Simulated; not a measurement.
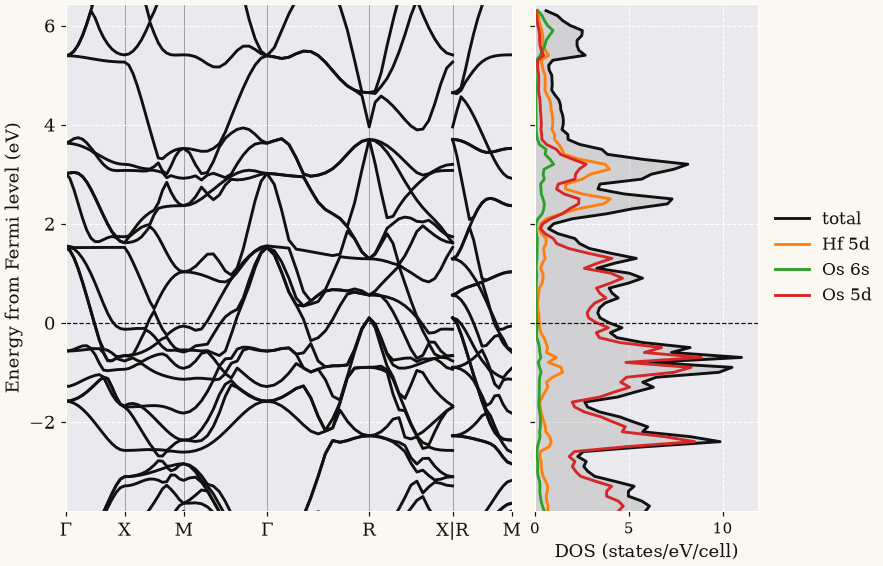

Band structure and density of states of HfOs3F, space group Pm-3m (No. 221), 5 atoms in the cell. Computed with an electronic-structure code: DFT PBE, scalar-relativistic, plane waves, PAW, no spin polarisation, 10×10×10 k mesh, 420 eV cutoff. Energies are counted from the Fermi level. The partial curves are projected on Löwdin-orthogonalised atomic shells.

A metal: bands cross the Fermi level along this path. Bands cross the Fermi level on every line of the path. At M the nearest levels lie 0.07 eV below and 1.03 eV above the Fermi level. The density of states at the Fermi level is about 3.9 per eV and cell (mean within 0.25 eV), or 0.78 per atom.

The structure is an invented one, so it need not be a known or stable phase. The electron count is odd and the run has no spin polarisation, so a magnetic state may lie lower. Spin-orbit coupling is left out, which matters for Os and Hf.

The PBE single point behind this (5 atoms in its input) took 59 s (wall time) on one thread of Arm Neoverse V2, with a peak memory of 0.5 GiB. The host was shared, so the time is rough. The program was a development build.
